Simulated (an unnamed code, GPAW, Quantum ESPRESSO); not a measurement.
# Monolayer SrPb2N2: surface electronic structure, part 3 of 7

Aim: the bands that angle-resolved photoemission would see on monolayer SrPb2N2, and the vacuum level. Spin–orbit coupling is left out of the bands unless a step names it.

unnamed code, Quantum ESPRESSO 7.5 and GPAW 26.7.0; DFT, LDA, plane-wave PAW, default files, scalar-relativistic (the session's first sound run).

So far, gap on the k-mesh (eV): step 2 (the crystal that the slab is cut from) 0.333.

**4. Layer-resolved bands, DOS and potential (continued)**

The DOS has structure finer than the step of the table below, so its rows give means over 2 eV, whole bins alone (the curve runs from -18.3 to 5.61 eV). Peaks (eV: height): total -15.6: 44.4, -6.9: 10.8, -0.7: 6.90, 5.0: 6.76; N 2p -2.7: 2.34, -2.1: 2.43, -1.7: 3.84, -0.7: 4.00; Pb 6p 2.7: 1.89, 3.1: 1.90, 4.4: 1.62, 5.0: 2.51; Pb 6s -6.9: 6.57, -0.7: 0.789; N 2s -16.2: 1.23, -11.9: 2.07, -11.2: 1.67, -6.8: 1.57.

Table of DOS by E, zero at the valence-band maximum; means over each step; 7 of 9 lines; values in states/eV/cell:

```csv
E (eV),total,N 2p,Pb 6p,Pb 6s,N 2s,Sr 5p,Pb 5d
-16,11.9,0.0950,0.0890,0.0319,0.261,0,9.72
-14,1.20,0.0166,0.0128,0.0245,0.0578,5.6e-4,0.0840
-12,1.86,0.0269,0.212,0.166,1.06,0.219,0.135
-10,0.0122,8.7e-5,0.00134,2.8e-4,0.00815,0.00123,0.00102
-8,0.496,0.109,0.0207,0.319,0.0336,0.00357,0.00273
-6,1.50,0.261,0.0910,0.883,0.230,0.0152,0.00903
-4,0.301,0.162,0.102,0.0108,0.00775,7.6e-4,0.00175
-2,3.52,2.34,0.823,0.0743,0.0411,0.0431,0.0274
0,2.18,1.36,0.456,0.221,0.00522,0.0202,0.00703
2,1.33,0.373,0.692,0.0555,0.0898,0.00861,0.00686
4,2.85,0.447,1.11,0.120,0.102,0.00797,0.00416
```

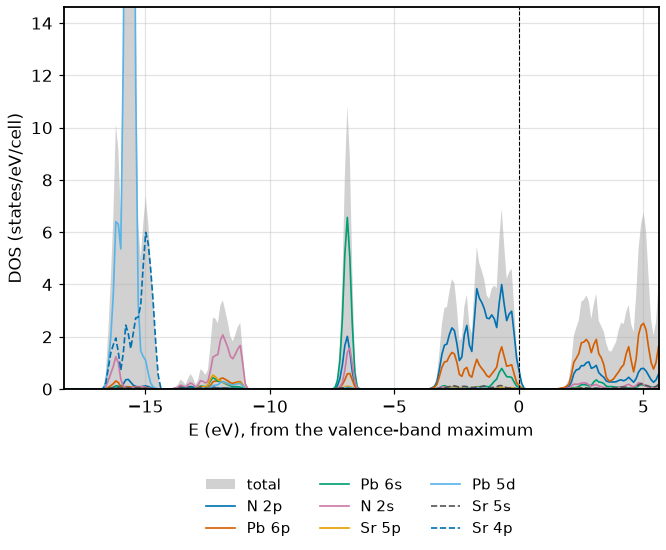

DOS, plotted against E. The peaks of deep states run off the scale.

Sums over each group's atoms; a table of it gives point samples, which can step over narrow peaks. The DOS of the group by E, zero at the valence-band maximum; 7 of 13 lines; values in states/eV:

```csv
E (eV),layer 2: N 2p,other layers: N 2p,layer 1: Pb 6p,other layers: Pb 6p,layer 1: Pb 6s,other layers: Pb 6s,layer 2: N 2s
-17.5,0,0,0,0,0,0,0
-15.0,0.0524,0.0524,0.0299,0.0299,0.00723,0.00723,0.0337
-12.5,0.0137,0.0137,0.0428,0.0428,0.0935,0.0935,0.214
-10.0,0,0,0,0,0,0,0
-7.5,0.00368,0.00368,6.3e-4,6.3e-4,0.00946,0.00946,3.6e-4
-5.0,0,0,0,0,0,0,0
-2.5,0.834,0.834,0.480,0.480,0.0182,0.0182,0.0306
0.0,0.379,0.379,0.0763,0.0763,0.0322,0.0322,0.00289
2.5,0.425,0.425,0.816,0.816,0.0700,0.0700,0.109
5.0,0.373,0.373,1.18,1.18,0.0726,0.0726,0.0861
```

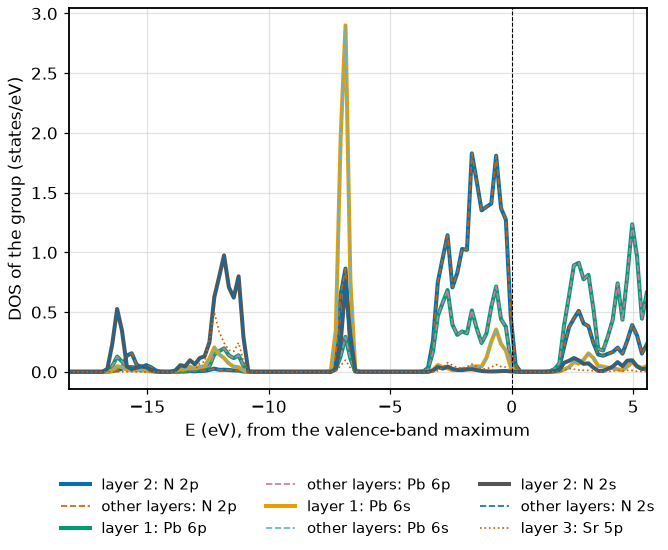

DOS of the group against E.

Simulated valence spectra by photon energy, shown to 13 eV, since a deeper line would dwarf them at some energies; the 100 % can be that line's tail at the edge; this run's widths, added to any smearing of the DOS itself: Gaussian 0.45 eV, Lorentzian 0.05 eV. Table of intensity by binding energy, zero at the valence-band maximum; values in % of the maximum within 13 eV:

```csv
binding energy (eV),21.2 eV,40.8 eV,1486.7 eV,5950 eV,9251.7 eV
0,31.4,32.1,6.71,6.71,6.34
2,66.6,69.2,14.3,12.3,10.7
4,0.671,0.776,0.413,0.317,0.266
6,0.545,0.767,1.30,1.14,1.08
8,0.300,0.569,0.968,0.769,0.686
10,0.0542,0.637,1.08,0.567,0.388
12,-,40.8,72.5,33.9,24.8
```

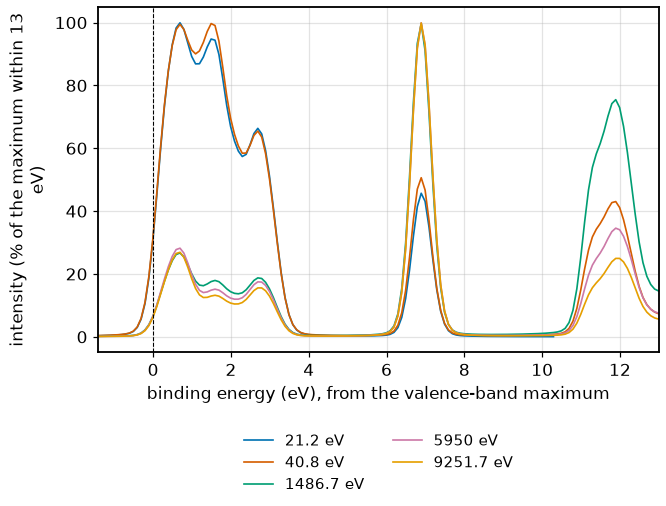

Intensity, plotted against binding energy.

Maxima picked by a test of local sharpness, so broad peaks and shoulders can be missing; peaks within 0.45 eV of a curve's cut are left out. Valence peaks, by row:

```csv
photon energy (eV),binding energy (eV),height (% of the maximum within 13 eV),main shell,its share (%)
21.2,6.917,45.9,N 2p,68.61
21.2,2.717,66.35,N 2p,79.2
21.2,1.517,95.11,N 2p,89.79
21.2,0.6669,100,N 2p,84.94
40.8,15.67,2039,Pb 5d,98.12
40.8,11.87,43.22,N 2s,52.81
40.8,6.867,50.67,N 2p,66.25
40.8,2.667,65.49,N 2p,87.11
40.8,1.517,100,N 2p,92.53
40.8,0.6669,99.45,N 2p,92.55
1487,15.67,3339,Pb 5d,95.99
1487,11.87,75.6,N 2s,51.13
1487,6.867,100,Pb 6s,71
1487,2.717,18.83,Pb 6p,60.56
1487,1.617,17.93,Pb 6p,46.05
1487,0.6669,26.77,Pb 6p,42.42
5950,15.67,1813,Pb 5d,97.23
5950,11.92,34.64,Pb 5d,43.68
5950,6.917,100,Pb 6s,88.78
5950,2.717,17.59,Pb 6p,77.32
5950,1.617,15.16,Pb 6p,64.95
5950,0.6669,28.34,Pb 6p,47.77
9252,15.67,1130,Pb 5d,97.24
9252,11.92,25.08,Pb 5d,37.6
9252,6.917,100,Pb 6s,91.89
9252,2.717,15.67,Pb 6p,79.31
9252,1.617,13.22,Pb 6p,68.09
9252,0.6669,27.04,Pb 6s,49.68
```

From the valence-band maximum. Table of planar mean, electrostatic potential by z:

```csv
z (Å),"planar mean, electrostatic potential (eV)"
0,5.05
2,5.05
4,5.04
6,4.03
8,-9.13
10,-12.2
12,-4.93
14,-4.03
16,5.00
18,5.05
20,5.05
```

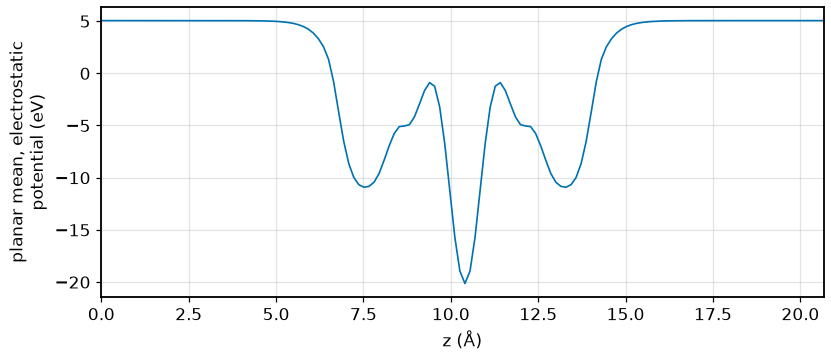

Planar mean, electrostatic potential, plotted against z.

The intensity has structure finer than the step of the table below, so its rows give means over 1 eV, whole bins alone (the curve runs from -18.3 to 1.41 eV). Peaks (eV: height): N K -6.9: 42.2, -2.7: 62.9, -1.6: 99.9, -0.7: 100.0; N K, E along x -6.9: 48.3, -1.5: 125; N K, E along y -6.9: 48.3, -1.5: 125; N K, E along z -6.8: 30.6, -2.6: 77.5, -0.3: 146.

Shapes are the site's partial DOS without matrix elements, which overweights lines from ligand s bands. The intensity by emission energy less the core level's binding energy, zero at the valence-band maximum; means over each step; values in % of the unpolarised maximum:

```csv
emission energy less the core level's binding energy (eV),N K,"N K, E along x","N K, E along y","N K, E along z"
-17,0.143,0.130,0.130,0.170
-16,3.97,3.86,3.86,4.20
-15,2.58,2.79,2.79,2.16
-14,0.209,0.193,0.193,0.242
-13,0.480,0.272,0.272,0.894
-12,1.14,0.753,0.753,1.90
-11,0.399,0.299,0.299,0.601
-10,0.126,0.129,0.129,0.121
-9,0.198,0.214,0.214,0.166
-8,0.698,0.829,0.829,0.438
-7,21.2,24.5,24.5,14.6
-6,1.38,1.41,1.41,1.33
-5,0.600,0.600,0.600,0.600
-4,1.70,1.69,1.69,1.73
-3,39.7,34.8,34.8,49.5
-2,69.5,73.6,73.6,61.1
-1,90.5,102,102,68.6
0,37.4,19.7,19.7,72.6
```

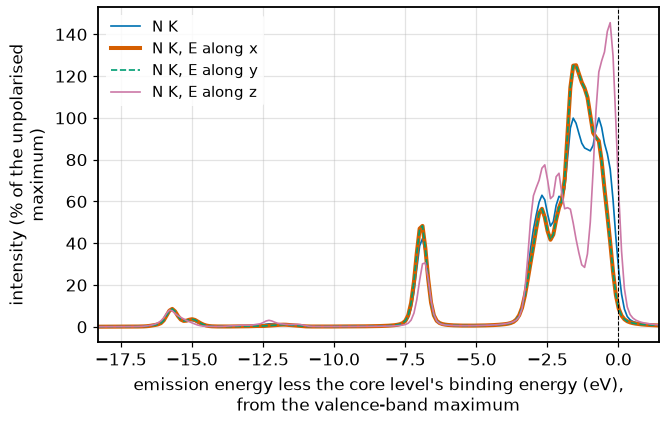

Intensity, plotted against emission energy less the core level's binding energy.

Sums over each group's atoms; left-over states aren't shared out by site. Site centres, by row:

```csv
group,element,shell,occupied states,centre of occupied part (eV),centre up to the window's top (eV)
layer 1,Pb,6s,1.731,-6.612,-5.521
layer 1,Pb,6p,1.808,-3.989,0.4142
layer 1,Pb,5d,9.984,-15.57,-15.55
layer 2,N,2s,1.702,-11.44,-9.747
layer 2,N,2p,4.363,-2.351,-1.249
layer 3,Sr,5s,0.4419,-7.134,-3.286
layer 3,Sr,4p,5.343,-15.29,-15.29
layer 3,Sr,5p,0.6064,-9.458,-8.735
other layers,N,2s,1.702,-11.44,-9.747
other layers,N,2p,4.363,-2.351,-1.249
other layers,Pb,6s,1.731,-6.612,-5.521
other layers,Pb,6p,1.808,-3.989,0.4142
other layers,Pb,5d,9.984,-15.57,-15.55
```

Window up to 5.6 eV. Shell moments, by row:

```csv
element,shell,occupied states an atom,centre of occupied part (eV),rms width of occupied part (eV),centre up to the window's top (eV),rms width up to the window's top (eV)
Pb,6s,1.731,-6.612,3.313,-5.521,4.464
Pb,6p,1.808,-3.989,4.497,0.4142,4.992
Pb,5d,9.984,-15.57,1.032,-15.55,1.218
N,2s,1.702,-11.44,3.123,-9.747,5.598
N,2p,4.363,-2.351,2.849,-1.249,3.5
Sr,5s,0.4419,-7.134,6.054,-3.286,7.385
Sr,4p,5.343,-15.29,0.5457,-15.29,0.5457
Sr,5p,0.6064,-9.458,4.28,-8.735,5.114
```

Shapes are the site's partial DOS without matrix elements, which overweights lines from ligand s bands. Emission peaks, by row:

```csv
line,energy (eV),height (%)
N K,-15.72,8.385
N K,-6.917,42.71
N K,-2.667,63.17
N K,-2.067,62.59
N K,-1.617,99.88
N K,-0.6669,100
"N K, E along x",-15.72,8.612
"N K, E along x",-6.917,49.63
"N K, E along x",-2.717,56.8
"N K, E along x",-1.567,126
"N K, E along y",-15.72,8.612
"N K, E along y",-6.917,49.63
"N K, E along y",-2.717,56.8
"N K, E along y",-1.567,126
"N K, E along z",-15.77,8.11
"N K, E along z",-6.817,31.65
"N K, E along z",-2.617,78.24
"N K, E along z",-2.117,74.87
"N K, E along z",-1.767,57.52
"N K, E along z",-0.3169,146.7
```

The spectra weight each projected shell by its atomic cross section (Dirac–Hartree–Slater) and angular factor, for linear light with the analyser at 30° from the polarisation. Broadening, on top of any smearing of the DOS itself: a Gaussian of 0.45 eV and a Lorentzian of 0.05 eV plus 0 times the binding energy (full widths), Fermi edge at 77 K. Each atom is damped by exp[−depth/(λ cos θ)], θ = 45° from the normal, λ from the universal curve. Curves are cut 10 eV under the photon energy, above any shell that the free atom's threshold puts out of reach, or at the lower edge of the window: 10.3 eV at 21.2 eV, 18.3 eV at 40.8 eV, 18.3 eV at 1486.7 eV, 18.3 eV at 5950 eV and 18.3 eV at 9251.7 eV. Dipole terms alone, which is rough above 3 keV; no background, satellites or final-state effects.

How the area divides among the shells (%):

```csv
shell,21.2 eV,40.8 eV,1486.7 eV,5950 eV,9251.7 eV
Pb 6s,3.0,0.0,2.2,5.1,8.2
Pb 6p,13.0,1.0,1.2,2.7,3.8
Pb 5d,0.0,79.0,82.0,83.0,79.5
N 2s,0.0,2.5,2.7,1.2,1.1
N 2p,83.9,13.5,0.2,0.0,0.0
Sr 4p,0.0,4.0,11.5,7.8,7.3
```

Regions along c: top from 11.4 to 17.3 Å, middle from 9.4 to 11.4 Å.

States with weight above 0.08 nearest the zero at K of the zone, within the window kept, -7.1 to 6.1 eV (levels that the program groups as degenerate share a row):

```csv
E (eV),"weight, total","weight, top","weight, middle"
-6.99,2.00,0.97,0.07
-3.41,1.00,0.47,0.06
-2.73,1.00,0.47,0.06
-1.99,2.00,0.77,0.47
-0.70,2.00,0.88,0.24
2.73,1.00,0.47,0.06
3.02,1.00,0.48,0.04
3.91,2.00,0.86,0.28
5.51,2.00,0.62,0.75
```

States with weight above 0.08 nearest the zero at Γ of the zone, within the window kept, -7.1 to 6.1 eV (levels that the program groups as degenerate share a row):

```csv
E (eV),"weight, total","weight, top","weight, middle"
-1.42,1.00,0.31,0.37
-0.96,2.00,0.85,0.30
-0.34,2.00,0.94,0.13
-0.06,1.00,0.41,0.18
1.73,1.00,0.47,0.06
2.34,1.00,0.46,0.07
4.53,1.00,0.26,0.24
4.95,1.00,0.16,0.29
5.02,1.00,0.31,0.03
6.03,1.00,0.22,0.06
```

States with weight above 0.08 nearest the zero at M of the zone, within the window kept, -7.1 to 6.1 eV (levels that the program groups as degenerate share a row):

```csv
E (eV),"weight, total","weight, top","weight, middle"
-3.16,1.00,0.41,0.18
-2.52,1.00,0.42,0.15
-1.74,1.00,0.45,0.10
-1.29,1.00,0.40,0.20
-1.16,1.00,0.47,0.07
-0.30,1.00,0.45,0.09
1.96,1.00,0.44,0.12
2.28,1.00,0.43,0.14
3.36,1.00,0.25,0.50
5.33,1.00,0.48,0.04
```

The largest force component on a free atom is 0.123 eV/Å. The relaxation held a dispersion term that this run leaves out, so the two needn't agree; the term doesn't enter the levels.

Run time: 4 s on 4 threads of Intel Xeon 6975P-C (Granite Rapids), shared host (unnamed code, SCF, states at listed k-points, fields at the nuclei and DOS, LDA, SrPb2N2, 5 atoms, k-mesh 12×12×1, cutoff 420 eV).

(Continued in part 4 of 7.)

[Logs are printed without paths, hosts, clocks, repeated set-up lines and the standing remarks that a program may print on its own settings, such as how far it seeks lower states.]

[Hosts, paths, dates, database ids (printed as entryN), source tags and the programs' standing remarks are cut or masked in the printed files.]

[Maps of the electrostatic potential energy from the unnamed code leave out the sawtooth potential of an applied field or a dipole correction, so their vacuum need not be flat; work functions include it.]
